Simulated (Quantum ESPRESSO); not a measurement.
# DyAs: parallel and opposed starts

A self-consistent run ends on one state, which hangs on the start. Several orders of DyAs are started in Quantum ESPRESSO and their energies compared.

Main program and level: Quantum ESPRESSO 7.5; PBE with U = 4.8 eV on Dy f (atomic projectors); plane waves with SSSP 1.3 efficiency PBE potentials, no spin-orbit coupling.

## 1. The starting structure

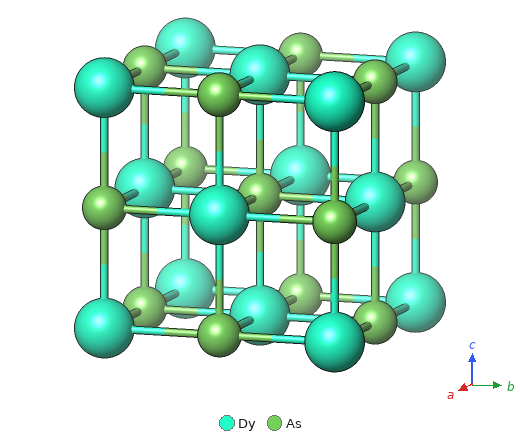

The starting structure, seen slightly off an axis (dysprosium teal, arsenic green). This picture shows the conventional cell, with its axes. Some periodic images of atoms are drawn too.

As a file:

```cif
data_structure
_symmetry_space_group_name_H-M 'Fm-3m'
_symmetry_Int_Tables_number 225
_cell_length_a 5.7800
_cell_length_b 5.7800
_cell_length_c 5.7800
_cell_angle_alpha 90.000
_cell_angle_beta 90.000
_cell_angle_gamma 90.000
_cell_volume 193.10
loop_
_atom_site_label
_atom_site_type_symbol
_atom_site_symmetry_multiplicity
_atom_site_Wyckoff_symbol
_atom_site_fract_x
_atom_site_fract_y
_atom_site_fract_z
_atom_site_occupancy
Dy1 Dy 4 a 0.00000 0.00000 0.00000 1
As1 As 4 b 0.50000 0.00000 0.00000 1
```

The cell comes from the Crystallography Open Database.

## 2. Start 1: ferro +

The signs are those of the starting moments on the seeded atoms, the atoms that are given a moment.

pw.in

```
&CONTROL
  calculation = 'scf'
  prefix = 'pwscf'
  outdir = './tmp'
  pseudo_dir = './pseudo'
  disk_io = 'nowf'
/
&SYSTEM
  ibrav = 0
  celldm(1) = 8
  nat = 2
  ntyp = 2
  ecutwfc = 50
  ecutrho = 300
  nbnd = 22
  occupations = 'smearing'
  smearing = 'gaussian'
  degauss = 0.01469973
  nspin = 2
  starting_magnetization(1) = 0.25
  starting_magnetization(2) = 0
/
&ELECTRONS
  conv_thr = 4d-09
  electron_maxstep = 150
  mixing_beta = 0.3
/
ATOMIC_SPECIES
Dy    162.5000 Dy.paw.z_20.atompaw.wentzcovitch.v1.2.upf
As     74.9216 As.pbe-n-rrkjus_psl.0.2.UPF
CELL_PARAMETERS alat
   0.0000000000000    0.6826635625211    0.6826635625211
   0.6826635625211    0.0000000000000    0.6826635625211
   0.6826635625211    0.6826635625211    0.0000000000000
ATOMIC_POSITIONS crystal
Dy      0.0000000000    0.0000000000    0.0000000000
As      0.5000000000    0.5000000000    0.5000000000
K_POINTS automatic
8 8 8 0 0 0
HUBBARD {atomic}
U Dy-4f 4.8000
```

Run with:

```sh
$ OMP_NUM_THREADS=1 mpirun -n 2 pw.x -nk 2 -in pw.in > pw.out
```

What it wrote:

```text
Program PWSCF v.7.5 starts

     file Dy.paw.z_20.atompaw.wentzcovitch.v1.2.upf: wavefunction(s)  6S 0P 5D 0D 4F 0F renormalized
     Message from routine setup:
     using ibrav=0 with symmetry is DISCOURAGED, use correct ibrav instead

     K-points division:     npool     =       2
     Subspace diagonalization in iterative solution of the eigenvalue problem:

     G-vector sticks info
     --------------------
     sticks:   dense  smooth     PW     G-vecs:    dense   smooth      PW
     Sum        1237     823    253                28571    15593    2685

     Using Slab Decomposition

     bravais-lattice index     =            0
     lattice parameter (alat)  =       8.0000  a.u.
     unit-cell volume          =     325.7768 (a.u.)^3
     number of atoms/cell      =            2
     number of atomic types    =            2
     number of electrons       =        25.00
     number of Kohn-Sham states=           22
     kinetic-energy cutoff     =      50.0000  Ry
     charge density cutoff     =     300.0000  Ry
     scf convergence threshold =      4.0E-09
     mixing beta               =       0.3000
     number of iterations used =            8  plain     mixing
     Exchange-correlation= PBE
                           (   1   4   3   4   0   0   0)
     Hubbard projectors: atomic
     Hubbard parameters of DFT+U (Dudarev formulation) in eV:
     U(Dy-4f) =  4.8000

     Internal variables: lda_plus_u =T, lda_plus_u_kind = 0

     Internal variables: orbital_resolved =F, hub_pot_fix =F, apply_U = F

     celldm(1)=   8.000000  celldm(2)=   0.000000  celldm(3)=   0.000000
     celldm(4)=   0.000000  celldm(5)=   0.000000  celldm(6)=   0.000000

     crystal axes: (cart. coord. in units of alat)
               a(1) = (   0.000000   0.682664   0.682664 )
               a(2) = (   0.682664   0.000000   0.682664 )
               a(3) = (   0.682664   0.682664   0.000000 )

     reciprocal axes: (cart. coord. in units 2 pi/alat)
               b(1) = ( -0.732425  0.732425  0.732425 )
               b(2) = (  0.732425 -0.732425  0.732425 )
               b(3) = (  0.732425  0.732425 -0.732425 )

     PseudoPot. # 1 for Dy read from file:
     Dy.paw.z_20.atompaw.wentzcovitch.v1.2.upf
     Pseudo is Projector augmented-wave + core cor, Zval = 20.0
     Generated using ATOMPAW code
     Shape of augmentation charge: BESSEL
     Using radial grid of 1112 points,  8 beta functions with:
                l(1) =   0
                l(2) =   0
                l(3) =   1
                l(4) =   1
                l(5) =   2
                l(6) =   2
                l(7) =   3
                l(8) =   3
     Q(r) pseudized with 0 coefficients

     PseudoPot. # 2 for As read from file:
     As.pbe-n-rrkjus_psl.0.2.UPF
     Pseudo is Ultrasoft + core correction, Zval =  5.0
     Generated using "atomic" code by A. Dal Corso  v.5.0.99 svn rev. 10869
     Using radial grid of 1209 points,  4 beta functions with:
                l(1) =   0
                l(2) =   0
                l(3) =   1
                l(4) =   1
     Q(r) pseudized with 0 coefficients

     atomic species   valence    mass     pseudopotential
     Dy               20.00   162.50000     Dy( 1.00)
     As                5.00    74.92160     As( 1.00)

     Starting magnetic structure
     atomic species   magnetization
     Dy              0.250
     As              0.000

     48 Sym. Ops., with inversion, found

   Cartesian axes

     site n.     atom                  positions (alat units)
         1        Dy     tau(   1) = (   0.0000000   0.0000000   0.0000000  )
         2        As     tau(   2) = (   0.6826636   0.6826636   0.6826636  )

     number of k points=    29  Gaussian smearing, width (Ry)=  0.0147
                       cart. coord. in units 2pi/alat
        k(    1) = (   0.0000000   0.0000000   0.0000000), wk =   0.0019531
        k(    2) = (   0.0915532   0.0915532  -0.0915532), wk =   0.0156250
        k(    3) = (   0.1831063   0.1831063  -0.1831063), wk =   0.0156250
        k(    4) = (   0.2746595   0.2746595  -0.2746595), wk =   0.0156250
        k(    5) = (  -0.3662126  -0.3662126   0.3662126), wk =   0.0078125
        [... 24 further k-points ...]

     Dense  grid:    28571 G-vectors     FFT dimensions: (  45,  45,  45)

     Smooth grid:    15593 G-vectors     FFT dimensions: (  36,  36,  36)

     Generating pointlists ...
     new r_m :   0.2816 (alat units)  2.2528 (a.u.) for type    1
     new r_m :   0.2816 (alat units)  2.2528 (a.u.) for type    2

     Initial potential from superposition of free atoms

     starting charge      24.9959, renormalised to      25.0000

     STARTING HUBBARD OCCUPATIONS:

     =================== HUBBARD OCCUPATIONS ===================
     ------------------------ ATOM    1 ------------------------
     Tr[ns(  1)] (up, down, total) =   7.00000  2.00000  9.00000
     Atomic magnetic moment for atom   1 =   5.00000
     [... lines left out ...]
     Number of occupied Hubbard levels =    9.0000

     Atomic wfc used for Hubbard projectors are NOT orthogonalized

     Starting wfcs are   36 randomized atomic wfcs
     Checking if some PAW data can be deallocated...

     Self-consistent Calculation

     iteration #  1     ecut=    50.00 Ry     beta= 0.30
     Davidson diagonalization with overlap
     ethr =  1.00E-02,  avg # of iterations =  6.3

     =================== HUBBARD OCCUPATIONS ===================
     ------------------------ ATOM    1 ------------------------
     Tr[ns(  1)] (up, down, total) =   7.01021  2.23494  9.24515
     Atomic magnetic moment for atom   1 =   4.77526
     [... lines left out ...]
     Number of occupied Hubbard levels =    9.2451

     Threshold (ethr) on eigenvalues was too large:
     Diagonalizing with lowered threshold

     Davidson diagonalization with overlap
     ethr =  5.22E-04,  avg # of iterations =  2.2

     total energy              =    -795.34817680 Ry
     estimated scf accuracy    <       0.12852743 Ry

     total magnetization       =     5.00 Bohr mag/cell
     absolute magnetization    =     5.06 Bohr mag/cell

     iteration #  2     ecut=    50.00 Ry     beta= 0.30
     Davidson diagonalization with overlap
     ethr =  5.14E-04,  avg # of iterations =  1.8

     total energy              =    -795.41216273 Ry
     estimated scf accuracy    <       0.16333320 Ry

     total magnetization       =     4.95 Bohr mag/cell
     absolute magnetization    =     4.99 Bohr mag/cell

     iteration #  3     ecut=    50.00 Ry     beta= 0.30
     Davidson diagonalization with overlap
     ethr =  5.14E-04,  avg # of iterations =  1.0

     total energy              =    -795.54866809 Ry
     estimated scf accuracy    <       0.13526316 Ry

     total magnetization       =     4.94 Bohr mag/cell
     absolute magnetization    =     4.99 Bohr mag/cell

     [... further iterations left out ...]

     iteration # 10     ecut=    50.00 Ry     beta= 0.30
     Davidson diagonalization with overlap
     ethr =  1.92E-09,  avg # of iterations =  2.6

     total energy              =    -795.56434515 Ry
     estimated scf accuracy    <       0.00000242 Ry

     total magnetization       =     4.78 Bohr mag/cell
     absolute magnetization    =     4.79 Bohr mag/cell

     iteration # 11     ecut=    50.00 Ry     beta= 0.30
     Davidson diagonalization with overlap
     ethr =  1.92E-09,  avg # of iterations =  2.0

     total energy              =    -795.56434539 Ry
     estimated scf accuracy    <          8.7E-09 Ry

     total magnetization       =     4.78 Bohr mag/cell
     absolute magnetization    =     4.79 Bohr mag/cell

     iteration # 12     ecut=    50.00 Ry     beta= 0.30
     Davidson diagonalization with overlap
     ethr =  3.48E-11,  avg # of iterations =  3.3

     total energy              =    -795.56434540 Ry
     estimated scf accuracy    <          6.9E-09 Ry

     total magnetization       =     4.79 Bohr mag/cell
     absolute magnetization    =     4.79 Bohr mag/cell

     iteration # 13     ecut=    50.00 Ry     beta= 0.30
     Davidson diagonalization with overlap
     ethr =  2.75E-11,  avg # of iterations =  2.1

     Magnetic moment per site  (integrated on atomic sphere of radius R)
     atom   1 (R=0.282)  charge= 17.5609  magn=  4.6692
     atom   2 (R=0.282)  charge=  3.8598  magn=  0.0260

     End of self-consistent calculation

     =================== HUBBARD OCCUPATIONS ===================
     ------------------------ ATOM    1 ------------------------
     Tr[ns(  1)] (up, down, total) =   7.00467  2.38419  9.38887
     Atomic magnetic moment for atom   1 =   4.62048
     [... lines left out ...]
     Number of occupied Hubbard levels =    9.3889

     [... lines left out ...]
     the Fermi energy is    10.7762 ev

!    total energy              =    -795.56434540 Ry
     estimated scf accuracy    <          4.4E-10 Ry
     smearing contrib. (-TS)   =      -0.00637515 Ry
     internal energy E=F+TS    =    -795.55797025 Ry

     The total energy is F=E-TS. E is the sum of the following terms:
     one-electron contribution =    -182.76185271 Ry
     hartree contribution      =     102.36522868 Ry
     xc contribution           =     -37.40233837 Ry
     ewald contribution        =    -198.35108733 Ry
     Hubbard energy            =       0.08768005 Ry
     one-center paw contrib.   =    -479.49560057 Ry

     total magnetization       =     4.79 Bohr mag/cell
     absolute magnetization    =     4.79 Bohr mag/cell

     convergence has been achieved in  13 iterations

=------------------------------------------------------------------------------=
   JOB DONE.
=------------------------------------------------------------------------------=
```

It took 44 s on 2 MPI ranks of Arm Neoverse V2, shared host; peak memory 0.46 GiB.

Spin moment in the atom's sphere by atom:

| atom | spin moment in the atom's sphere (μB) |
| --- | --- |
| Dy1 | 4.67 |
| As2 | 0.03 |

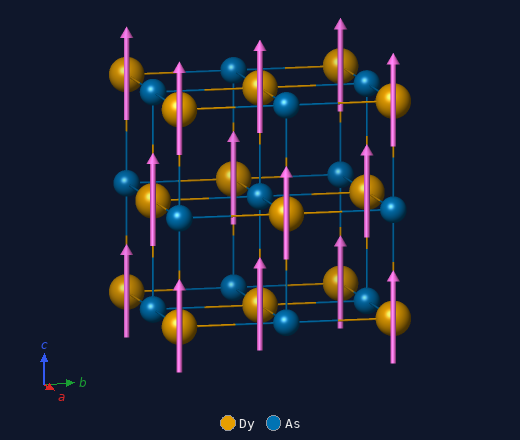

Spin moment in the atom's sphere as arrows, the longest 4.67 μB. Up and down stand for the sign. Arrows give size and sign along the axis of quantisation, drawn up and down the page. Some periodic images of atoms are drawn too.

Numbers from this step:

```yaml
smearing_term_ts: 0.08674 eV
magnetization: 4.785 μB
absolute_magnetization: 4.787 μB
final_state: ferromagnetic
```

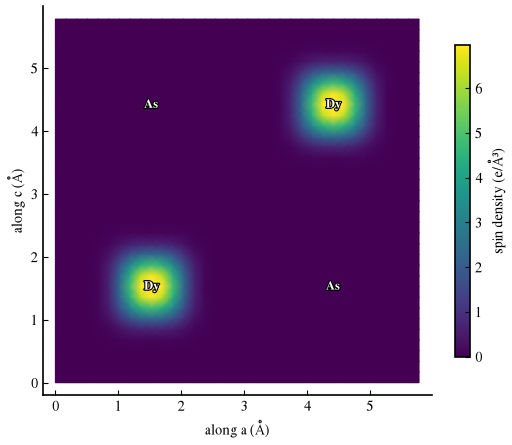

Spin density in the ac plane of the conventional cell at fractional y = 0.000, with atoms of Dy and As within 0.2 Å of it. The map starts off the cell's origin, so that atoms lie inside it.

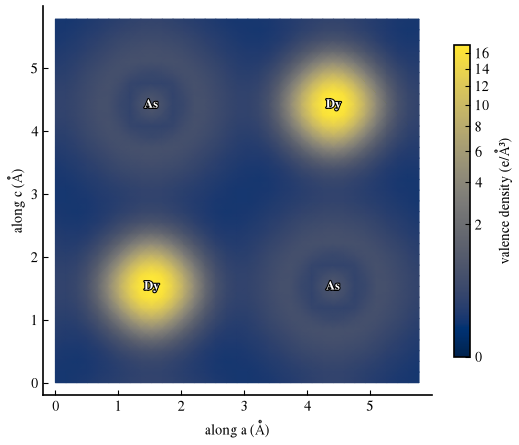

Valence density in the ac plane of the conventional cell at fractional y = 0.000, with atoms of Dy and As within 0.2 Å of it. It is the smooth field of the valence electrons, not physical close to the nuclei. The map starts off the cell's origin, so that atoms lie inside it. The colour scale is stretched toward low values.

[end of part 1 of 3]

[Logs and program files are shortened in this print: banners, set-up blocks, solver, clock and traceback lines can be left out without a mark of their own.]

[Logs are printed without paths, hosts, clocks, repeated set-up lines and the standing remarks that a program may print on its own settings, such as how far it seeks lower states.]

[Hosts, paths, dates, database ids (printed as entryN), source tags and the programs' standing remarks are cut or masked in the printed files.]

[Where a cell is said to come from a database of computed structures, the database is the Materials Project.]
